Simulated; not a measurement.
## The substitutional impurity Bi_Al in AlN (P6_3mc) at charge 0

Wanted: the geometry of Bi_Al at charge 0 in AlN (P6_3mc), and the states that it brings. We take a cell of 72 host atoms with 1 Al taken out and 1 Bi put in.

Program: an electronic-structure code. Level of theory: plane-wave PAW DFT, r2SCAN; relaxation and single points of a defect supercell. Results are calculated unless marked as measured.

## Step 1: Set-up

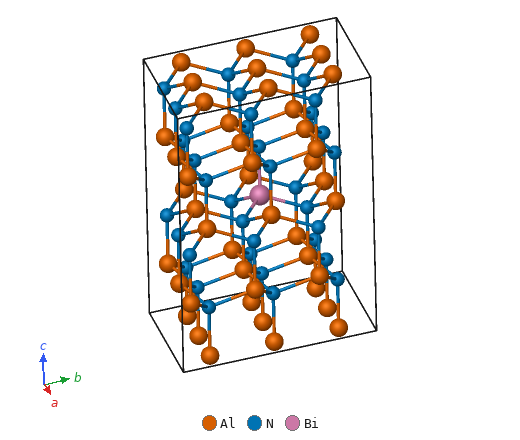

Start, viewed slightly off an axis; aluminium orange, nitrogen blue, bismuth pink. Some periodic images of atoms are drawn too.

The cell holds 72 atoms: 35 Al, 36 N and 1 Bi. Cell: a = 9.320 Å, b = 9.320 Å, c = 9.957 Å, α = 90.0°, β = 90.0°, γ = 120.0°. It derives from AlN (space group P6_3mc). Nearest the centre at fractional (0.444, 0.556, 0.500): Bi34 at 0.00 Å, N11 at 1.89 Å, N43 at 1.89 Å, N35 at 1.89 Å, N40 at 1.90 Å, Al9 at 3.07 Å, Al13 at 3.07 Å, Al41 at 3.07 Å.

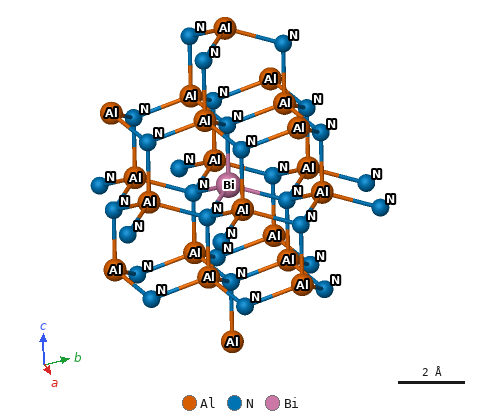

The atoms within 5 Å of the centre.

Structure file:

```xyz
72
Lattice="9.3201 0.0000 0.0000 -4.6600 8.0714 0.0000 0.0000 0.0000 9.9571" Properties=species:S:1:pos:R:3 pbc="T T T"
Al    1.5533    0.8968    2.4853
Al    0.0000    1.7937    4.9746
N     1.5533    0.8968    4.3851
N     0.0000    1.7937    1.8958
Al    1.5533    0.8968    7.4639
Al    0.0000    1.7937    9.9532
N     1.5533    0.8968    9.3637
N     0.0000    1.7937    6.8744
Al    0.0000    3.5873    2.4853
Al   -1.5533    4.4841    4.9746
N     0.0000    3.5873    4.3851
N    -1.5533    4.4841    1.8958
Al    0.0000    3.5873    7.4639
Al   -1.5533    4.4841    9.9532
N     0.0000    3.5873    9.3637
N    -1.5533    4.4841    6.8744
Al   -1.5533    6.2778    2.4853
Al   -3.1067    7.1746    4.9746
N    -1.5533    6.2778    4.3851
N    -3.1067    7.1746    1.8958
Al   -1.5533    6.2778    7.4639
Al   -3.1067    7.1746    9.9532
N    -1.5533    6.2778    9.3637
N    -3.1067    7.1746    6.8744
Al    4.6600    0.8968    2.4853
Al    3.1067    1.7937    4.9746
N     4.6600    0.8968    4.3851
N     3.1067    1.7937    1.8958
Al    4.6600    0.8968    7.4639
Al    3.1067    1.7937    9.9532
N     4.6600    0.8968    9.3637
N     3.1067    1.7937    6.8744
Al    3.1067    3.5873    2.4853
Bi    1.5533    4.4841    4.9746
N     3.1067    3.5873    4.3851
N     1.5533    4.4841    1.8958
Al    3.1067    3.5873    7.4639
Al    1.5533    4.4841    9.9532
N     3.1067    3.5873    9.3637
N     1.5533    4.4841    6.8744
Al    1.5533    6.2778    2.4853
Al    0.0000    7.1746    4.9746
N     1.5533    6.2778    4.3851
N     0.0000    7.1746    1.8958
Al    1.5533    6.2778    7.4639
Al    0.0000    7.1746    9.9532
N     1.5533    6.2778    9.3637
N     0.0000    7.1746    6.8744
Al    7.7667    0.8968    2.4853
Al    6.2134    1.7937    4.9746
N     7.7667    0.8968    4.3851
N     6.2134    1.7937    1.8958
Al    7.7667    0.8968    7.4639
Al    6.2134    1.7937    9.9532
N     7.7667    0.8968    9.3637
N     6.2134    1.7937    6.8744
Al    6.2134    3.5873    2.4853
Al    4.6600    4.4841    4.9746
N     6.2134    3.5873    4.3851
N     4.6600    4.4841    1.8958
Al    6.2134    3.5873    7.4639
Al    4.6600    4.4841    9.9532
N     6.2134    3.5873    9.3637
N     4.6600    4.4841    6.8744
Al    4.6600    6.2778    2.4853
Al    3.1067    7.1746    4.9746
N     4.6600    6.2778    4.3851
N     3.1067    7.1746    1.8958
Al    4.6600    6.2778    7.4639
Al    3.1067    7.1746    9.9532
N     4.6600    6.2778    9.3637
N     3.1067    7.1746    6.8744
```

Screening for the image-charge correction: ε∞ = (4.48, 4.48, 4.71), ε0 = (8.13, 8.13, 9.66), from a response run on this crystal (DFPT, PBEsol) at that run's own cell.

The cell's shortest repeat is 9.3 Å.

## Step 2: Geometry, r2SCAN

Random displacements of about 0.05 Å break the site symmetry at the start, so that the relaxation can reach a distorted minimum if there is one. Forces are taken at one point at (¼, ¼, ¼).

Contents of q0.relax/input.yaml:

```yaml
crystal:
  lattice:
    - [3.10669606, 3.0e-08, 0.0]
    - [-1.55334806, 2.6904777, 0.0]
    - [0.0, 0.0, 4.97856035]
  atoms:
    - { symbol: Al, position: [0.66666667, 0.33333333, 0.49920451] }
    - { symbol: Al, position: [0.33333333, 0.66666667, 0.99920451] }
    - { symbol: "N", position: [0.66666667, 0.33333333, 0.88079549] }
    - { symbol: "N", position: [0.33333333, 0.66666667, 0.38079549] }
  supercell: [3, 3, 2]
  defects: [{ substitution: { at: 33, symbol: Bi } }]
basis:
  ecutwfc: 500
  xc_grid: 2
hamiltonian:
  xc: r2scan
kpoints:
  mp_grid: { grid: [1, 1, 1], shift: [0.25, 0.25, 0.25] }
scf:
  occupations: { method: fixed }
  max_iter: 100
output:
  forces: true
  charged_corrections: { epsilon: [4.48, 4.48, 4.71], static_epsilon: [8.13, 8.13, 9.66] }
relax:
  f_tol: 0.02
  max_steps: 80
  random_displacement: { amplitude: 0.05, seed: 1999 }
checkpoint:
  write: "../q0.relax.run"
  compress: false
  write_wavefunctions: true
  write_every: 100000
```

Launch:

```bash
> dft run input.yaml --threads 4 --pin off --max-ram 7536MiB --backend cpu --events-out ev --progress --plain --runs-dir out
```

Numbers of over 12 decimals in the logs are rounded to 6 here.

Log:

```text
[... repeated set-up lines and file paths are left out, and long positions are rounded to six places ...]
Engine: dft, aarch64-unknown-linux-gnu
Pseudopotentials: kind: paw
Pseudopotential: Al, paw, valence charge 3, recommended cutoff 500 eV (meta_gga), Al.paw
Pseudopotential: N, paw, valence charge 5, recommended cutoff 500 eV (meta_gga), N.paw
Pseudopotential: Bi, paw, valence charge 15, recommended cutoff 500 eV (meta_gga), Bi.paw
Functional definition: r2SCAN
  parameter k0 = 0.174
  parameter k1 = 0.065
  parameter a1 = 4.9479
  exchange = r2scan_x(k0 = k0, k1 = k1, a1 = a1)
  correlation = r2scan_c
Crystal: 72 atoms, lattice volume = 749.039 Å³
Basis set: ecut = 500 eV, 18913 PW (Γ), exchange–correlation on 144×144×150 points (8 copies of the dense FFT grid, shifted against one another)
Bands: 222, of which v1, the nominal top of the filled ones, is band 150 counted from 1 (149 counted from 0)
Symmetry: 1 space group operations
k-points: 1
Non-local potential: Al, projectors of the file, l = 0: 2, l = 1: 2, l = 2: 1
Non-local potential: N, projectors of the file, l = 0: 2, l = 1: 2, l = 2: 1
Non-local potential: Bi, projectors of the file, l = 0: 2, l = 1: 2, l = 2: 2, l = 3: 2
PAW form: soft (Blöchl's): semilocal exchange-correlation on the pseudo side does not see the compensation charge
PAW frozen core: Al, regenerated for the run's functional (the file was generated under x = pbe(κ = 0.804, μ = 0.219515), c = pbe(β = 0.066725))
PAW frozen core: N, regenerated for the run's functional (the file was generated under x = pbe(κ = 0.804, μ = 0.219515), c = pbe(β = 0.066725))
PAW frozen core: Bi, regenerated for the run's functional (the file was generated under x = pbe(κ = 0.804, μ = 0.219515), c = pbe(β = 0.066725))
PAW one-centre angular grid: Al, 302 points (default); XC on 160 Gauss nodes
PAW one-centre angular grid: N, 302 points (default); XC on 160 Gauss nodes
PAW one-centre angular grid: Bi, 590 points (default); XC on 160 Gauss nodes
Initial density: superposition of atomic densities (neutral atoms: chi_scale 0, normalization atom), corrected by the library's trained network
Initial wavefunctions: pseudopotential atomic-orbital guess
Functional: x = r2scan, c = r2scan; τ floored in thin density (d = 2e-4 eV/Å³)
SCF iter   1: F=—  HF=-45277.908857 eV  |F-HF|=—  |Δ(HF+E_count)|=         —  Δρ=1.48e-2  dr2=3.12e0  dr2_τ=5.90e0  ethr=1.77e-3  ⟨swp⟩=5.0  Hψ=759  notcnv=0  defer=69
preconditioner: auto → Resta (q_TF=auto, 2.342 Å⁻¹)  ε∞=3.6  [insulator: Δε(μ)=1.543 eV  Ē_g=14.303 eV  n_scr=162 (ndim 8)  ℏωp=23.1 eV  f_vac=0.000  ε∞_Penn≈3.6]
SCF iter   2: F=—  HF=-45279.833039 eV  |F-HF|=—  |Δ(HF+E_count)|=    1.92e0  Δρ=7.59e-3  dr2=4.75e-1  dr2_τ=3.19e-2  ethr=1.04e-3  ⟨swp⟩=3.0  Hψ=382  notcnv=0  defer=70
SCF iter   3: F=—  HF=-45279.758101 eV  |F-HF|=—  |Δ(HF+E_count)|=   7.49e-2  Δρ=2.81e-3  dr2=5.21e-2  dr2_τ=7.37e-3  ethr=1.58e-4  ⟨swp⟩=2.0  Hψ=341  notcnv=0  defer=70
SCF iter   4: F=—  HF=-45279.753636 eV  |F-HF|=—  |Δ(HF+E_count)|=   4.46e-3  Δρ=8.48e-4  dr2=5.71e-3  dr2_τ=9.98e-4  ethr=1.74e-5  ⟨swp⟩=3.0  Hψ=268  notcnv=0  defer=70
SCF iter   5: F=—  HF=-45279.753226 eV  |F-HF|=—  |Δ(HF+E_count)|=   4.11e-4  Δρ=2.29e-4  dr2=3.30e-4  dr2_τ=3.65e-5  ethr=1.90e-6  ⟨swp⟩=2.0  Hψ=369  notcnv=0  defer=70
SCF iter   6: F=—  HF=-45279.753409 eV  |F-HF|=—  |Δ(HF+E_count)|=   1.84e-4  Δρ=8.71e-5  dr2=5.61e-5  dr2_τ=7.91e-6  ethr=1.10e-7  ⟨swp⟩=2.0  Hψ=305  notcnv=0  defer=70
SCF iter   7: F=-45279.753408 eV  HF=-45279.753410 eV  |F-HF|=2.21e-6  |Δ(HF+E_count)|=   7.04e-7  Δρ=2.86e-5  dr2=6.22e-6  dr2_τ=7.96e-7  ethr=3.33e-9  ⟨swp⟩=5.0  Hψ=784  notcnv=0
SCF 1 converged in 7 iterations: F = -45279.753408 eV  dr2 = 6.22e-6
  greatest PAW one-centre occupation: 0.989 electrons in one spin orbital (limit 2), on the Bi atom at site 33 (counted from 0), in its partial waves of l = 2
relax step   1: F+E_penalty+E_count = -45279.75340768 eV  Δ(F+E_penalty+E_count) = +0.000e0 eV  max|allowed force component| = 1.105e1 eV/Å  Δτ_max = 0.0000 Å  (7 SCF iters, dr2 threshold 1.00e-5 eV, accepted)
[... the SCF cycles and remarks between the steps are left out from here to the last step ...]
relax step   2: F+E_penalty+E_count = -45286.42502115 eV  Δ(F+E_penalty+E_count) = -6.672e0 eV  max|allowed force component| = 4.885e0 eV/Å  Δτ_max = 0.1948 Å  (6 SCF iters, dr2 threshold 1.00e-4 eV, accepted)
relax step   3: F+E_penalty+E_count = -45288.90593010 eV  Δ(F+E_penalty+E_count) = -2.481e0 eV  max|allowed force component| = 7.772e-1 eV/Å  Δτ_max = 0.1996 Å  (6 SCF iters, dr2 threshold 1.00e-4 eV, accepted)
relax step   4: F+E_penalty+E_count = -45289.09385416 eV  Δ(F+E_penalty+E_count) = -1.879e-1 eV  max|allowed force component| = 4.301e-1 eV/Å  Δτ_max = 0.2000 Å  (6 SCF iters, dr2 threshold 3.78e-5 eV, accepted)
relax step   5: F+E_penalty+E_count = -45289.12202147 eV  Δ(F+E_penalty+E_count) = -2.817e-2 eV  max|allowed force component| = 5.125e-1 eV/Å  Δτ_max = 0.1274 Å  (6 SCF iters, dr2 threshold 1.16e-5 eV, accepted)
relax step   6: F+E_penalty+E_count = -45289.14731569 eV  Δ(F+E_penalty+E_count) = -2.529e-2 eV  max|allowed force component| = 9.383e-2 eV/Å  Δτ_max = 0.0324 Å  (4 SCF iters, dr2 threshold 8.05e-5 eV, accepted)
relax step   7: F+E_penalty+E_count = -45289.14950160 eV  Δ(F+E_penalty+E_count) = -2.186e-3 eV  max|allowed force component| = 5.229e-2 eV/Å  Δτ_max = 0.0227 Å  (6 SCF iters, dr2 threshold 5.50e-7 eV, accepted)
relax step   8: F+E_penalty+E_count = -45289.14975387 eV  Δ(F+E_penalty+E_count) = -2.523e-4 eV  max|allowed force component| = 4.429e-2 eV/Å  Δτ_max = 0.0104 Å  (6 SCF iters, accepted)
relax step   9: F+E_penalty+E_count = -45289.14975164 eV  Δ(F+E_penalty+E_count) = +2.226e-6 eV  max|allowed force component| = 2.341e-2 eV/Å  Δτ_max = 0.0062 Å  (5 SCF iters, dr2 threshold 6.09e-7 eV, rejected (line search))
SCF iter   1: F=—  HF=-45289.150767 eV  |F-HF|=—  |Δ(HF+E_count)|=         —  Δρ=2.64e-4  dr2=6.12e-4  dr2_τ=2.58e-3  ethr=2.23e-6  ⟨swp⟩=5.0  Hψ=430  notcnv=0  defer=70
SCF iter   2: F=—  HF=-45289.150813 eV  |F-HF|=—  |Δ(HF+E_count)|=   4.67e-5  Δρ=1.44e-4  dr2=1.69e-4  dr2_τ=3.75e-6  ethr=2.04e-7  ⟨swp⟩=2.0  Hψ=382  notcnv=0  defer=65
SCF iter   3: F=—  HF=-45289.150787 eV  |F-HF|=—  |Δ(HF+E_count)|=   2.67e-5  Δρ=6.41e-5  dr2=3.71e-5  dr2_τ=4.76e-6  ethr=5.64e-8  ⟨swp⟩=2.0  Hψ=292  notcnv=0  defer=64
SCF iter   4: F=—  HF=-45289.150172 eV  |F-HF|=—  |Δ(HF+E_count)|=   6.15e-4  Δρ=1.81e-5  dr2=1.54e-6  dr2_τ=1.84e-7  ethr=1.24e-8  ⟨swp⟩=2.0  Hψ=308  notcnv=0  defer=64
SCF iter   5: F=—  HF=-45289.150172 eV  |F-HF|=—  |Δ(HF+E_count)|=   3.61e-7  Δρ=7.28e-6  dr2=2.66e-7  dr2_τ=2.81e-8  ethr=5.12e-10  ⟨swp⟩=2.0  Hψ=308  notcnv=0  defer=64
SCF iter   6: F=-45289.150172 eV  HF=-45289.150172 eV  |F-HF|=4.98e-9  |Δ(HF+E_count)|=   1.28e-7  Δρ=1.19e-6  dr2=1.16e-8  dr2_τ=9.20e-10  ethr=3.33e-11  ⟨swp⟩=5.0  Hψ=677  notcnv=0
SCF 10 converged in 6 iterations: F = -45289.150172 eV  dr2 = 1.16e-8
relax step  10: F+E_penalty+E_count = -45289.15017215 eV  Δ(F+E_penalty+E_count) = -4.183e-4 eV  max|allowed force component| = 7.931e-3 eV/Å  Δτ_max = 0.0030 Å  (6 SCF iters, accepted)
NSCF: frozen V_eff on 1 k-points
the band table was solved once a step of the walk had ended and its energy, with any forces and stress, was formed, with the checks that follow a solve (1203 applications of the Hamiltonian). They found nothing against the state; [...]
iter 1 solved again at ethr=3.87e-12 eV; its pass at ethr=3.10e-3 eV (dr2=1.16e-8 eV) is discarded
SCF iter   1: F=—  HF=-45289.150172 eV  |F-HF|=—  |Δ(HF+E_count)|=         —  Δρ=1.19e-6  dr2=1.16e-8  dr2_τ=9.18e-10  ethr=3.87e-12  ⟨swp⟩=2.0  Hψ=620  notcnv=0
SCF iter   2: F=-45289.150172 eV  HF=-45289.150172 eV  |F-HF|=8.66e-10  |Δ(HF+E_count)|=  6.77e-10  Δρ=5.09e-7  dr2=1.55e-9  dr2_τ=2.02e-10  ethr=3.86e-12  ⟨swp⟩=3.0  Hψ=526  notcnv=0
SCF 11 converged in 2 iterations: F = -45289.150172 eV  dr2 = 1.55e-9
NSCF: frozen V_eff on 1 k-points
the band table was solved once a step of the walk had ended and its energy, with any forces and stress, was formed, with the checks that follow a solve (807 applications of the Hamiltonian). They found nothing against the state; [...]
SCF converged after 2 iterations
Free energy (F): -45289.150172 eV
Harris-Foulkes:  -45289.150172 eV  (|F-HF|=8.66e-10)
Internal energy: -45289.150172 eV  (E = F + TS)
E sigma→0 (E₀):  -45289.150172 eV
Fermi energy:    9.245336 eV
--- Per-component energies (eV) ---
  E_band       = 375.950692
  E_kinetic    = 6080.039147
  E_local      = -9764.034476  (includes V_loc(G=0)·N_el)
  E_nonlocal   = 2515.495011
  E_hartree    = 3436.134360
  E_xc         = -3672.000788
  E_vxc        = -4427.505178  (∫ρ·V_xc dr)
  E_paw        = -31905.676206  (= ΣΔE_a)
  E_vpaw       = -1140.377185  (= ΣTr[D̂ρ^β])
  E_aug_tail   = 0.000395  (compensation charges beyond the density's cutoff)
  E_vtau       = 240.064253  (kinetic-family band-sum trace: ∫τ·v_τ [+ j·A + Jᵃ·Aᵃ] dr)
  E_ewald      = -11976.815057
  E_core_change = -2.292560  (= ΣΔE_core)
  E_smearing   = -0.000000  (= −TS)
  E_closure    = 0.000000  (closes the sum)
  Σ components = -45289.150172   (vs F -45289.150172, Δ=0.00e0)
--- Forces (eV/Å), atoms counted from 1 ---
  atom   1  Al    -0.00046241     0.00097809     0.00008289
  atom   2  Al     0.00030772     0.00009140     0.00004568
  [... 6 atoms left out ...]
  atom   9  Al    -0.00086839     0.00111697     0.00106480
  [... 1 atom left out ...]
  atom  11  N     -0.00019208     0.00088416    -0.00107673
  [... 1 atom left out ...]
  atom  13  Al     0.00174374     0.00016510     0.00155665
  [... 19 atoms left out ...]
  atom  33  Al    -0.00228292     0.00088158     0.00082740
  atom  34  Bi    -0.00077572     0.00084634     0.00370466
  atom  35  N     -0.00794882     0.00389238    -0.00098675
  [... 4 atoms left out ...]
  atom  40  N     -0.00441718     0.00172291     0.00113150
  atom  41  Al    -0.00134228     0.00037479     0.00135451
  [... 1 atom left out ...]
  atom  43  N      0.00057478     0.00091196    -0.00129955
  [... 1 atom left out ...]
  atom  45  Al    -0.00073724    -0.00145436     0.00134052
  [... 27 atoms left out ...]
  max |Σ_I F_I| component: 7.90e-3 eV/Å
--- Band table (eV) ---
  k-point 0: bands = ["-14.7606", "-14.7565", "-14.6743", "-14.6412", [... 214 left out ...] "18.2736", "18.3939", "18.4761", "18.6204"]
--- Relaxed structure (10 steps of the walk, 9 accepted, 0 SCFs on fresh bases) ---
  F+E_penalty+E_count = -45289.15017215 eV   max|allowed force component| = 7.931e-3 eV/Å
  atoms:
    - { symbol: Al, position: [0.221444, 0.109831, 0.249062] }
    - { symbol: Al, position: [0.106113, 0.218354, 0.497853] }
    [... 6 atoms left out ...]
    - { symbol: Al, position: [0.218600, 0.442330, 0.236400] }
    [... 1 atom left out ...]
    - { symbol: N, position: [0.192607, 0.429524, 0.423618] }
    [... 1 atom left out ...]
    - { symbol: Al, position: [0.215028, 0.440620, 0.763403] }
    [... 19 atoms left out ...]
    - { symbol: Al, position: [0.556847, 0.442360, 0.236452] }
    - { symbol: Bi, position: [0.443717, 0.555273, 0.509365] }
    - { symbol: N, position: [0.569127, 0.430156, 0.423745] }
    [... 4 atoms left out ...]
    - { symbol: N, position: [0.444116, 0.555091, 0.755275] }
    - { symbol: Al, position: [0.556839, 0.780557, 0.236426] }
    [... 1 atom left out ...]
    - { symbol: N, position: [0.569566, 0.806384, 0.423681] }
    [... 1 atom left out ...]
    - { symbol: Al, position: [0.558543, 0.784182, 0.763400] }
    [... 27 atoms left out ...]
```

Elapsed: 2.2 min, on 4 threads of Arm Neoverse V1, shared host; peak memory 1.7 GiB; 8.4 min of CPU time.

The steps of the relaxation:

| step | energy less that of the first step (eV) | largest force component (eV/Å) |
| --- | --- | --- |
| 1 | 0.0000 | 11.0464 |
| 2 | -6.6716 | 4.8850 |
| 3 | -9.1525 | 0.7772 |
| 4 | -9.3404 | 0.4301 |
| 5 | -9.3686 | 0.5125 |
| 6 | -9.3939 | 0.0938 |
| 7 | -9.3961 | 0.0523 |
| 8 | -9.3963 | 0.0443 |
| 9 | -9.3963 | 0.0234 |
| 10 | -9.3968 | 0.0079 |

Relaxation step 9 was tried and not accepted.

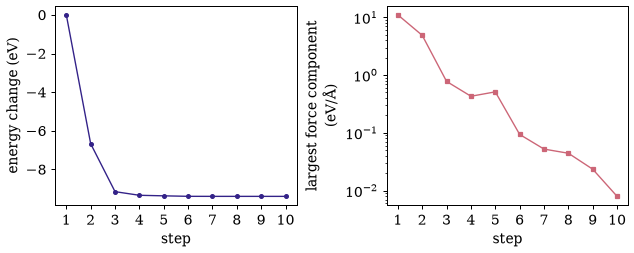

Energy and largest force along the relaxation.

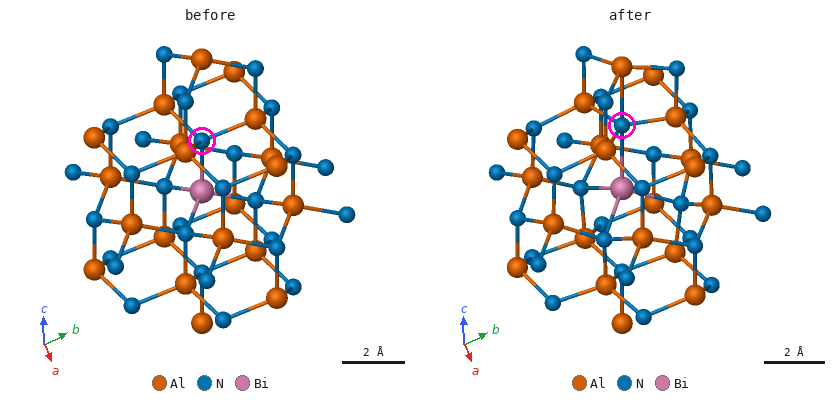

Before and after: the atoms that start within 5 Å of the centre. N40, which moves most, is ringed if it is among them.

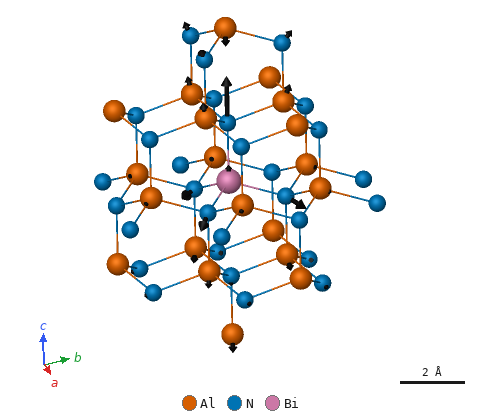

Displacements in the relaxation from the typed sites near the centre, exaggerated, the mean shift taken out; the longest in the cell stands for 0.65 Å.

The atoms that moved most (Å, from the sites as typed, ahead of the random displacement, the mean shift of all atoms taken out):

| atom | dx | dy | dz | length |
| --- | --- | --- | --- | --- |
| N40 | 0.001 | 0.000 | 0.649 | 0.649 |
| N11 | -0.205 | -0.117 | -0.164 | 0.287 |
| N43 | -0.001 | 0.234 | -0.164 | 0.286 |
| N35 | 0.195 | -0.112 | -0.163 | 0.278 |
| Al38 | 0.000 | 0.000 | -0.160 | 0.160 |
| Al45 | 0.000 | 0.055 | 0.140 | 0.151 |
| Al13 | -0.047 | -0.028 | 0.140 | 0.151 |
| Al37 | 0.046 | -0.026 | 0.139 | 0.149 |

The largest force component ends at 0.0079 eV/Å, within the tolerance of 0.02 eV/Å. The energy fell by 9.40 eV, counted from the randomly displaced start.

Neighbours of Bi34 at the end:

| atom | distance (Å) |
| --- | --- |
| N35 | 2.194 |
| N43 | 2.199 |
| N11 | 2.199 |
| N40 | 2.449 |
| Al13 | 3.131 |
| Al45 | 3.132 |
| Al37 | 3.133 |
| Al10 | 3.144 |
| Al42 | 3.145 |
| Al2 | 3.145 |
| Al66 | 3.147 |
| Al26 | 3.147 |
| Al58 | 3.148 |

(Part 1 of 2 ends here.)

[Logs are printed without paths, hosts, clocks, repeated set-up lines and the standing remarks that a program may print on its own settings, such as how far it seeks lower states.]

[Hosts, paths, dates, database ids (printed as entryN), source tags and the programs' standing remarks are cut or masked in the printed files.]

[A defect's name tells the site on which it was built; relaxed atoms can leave that site.]

[For some hosts the program warned that the k-mesh of the response run may be too coarse for force constants and the static dielectric constant; such warnings are not shown here.]
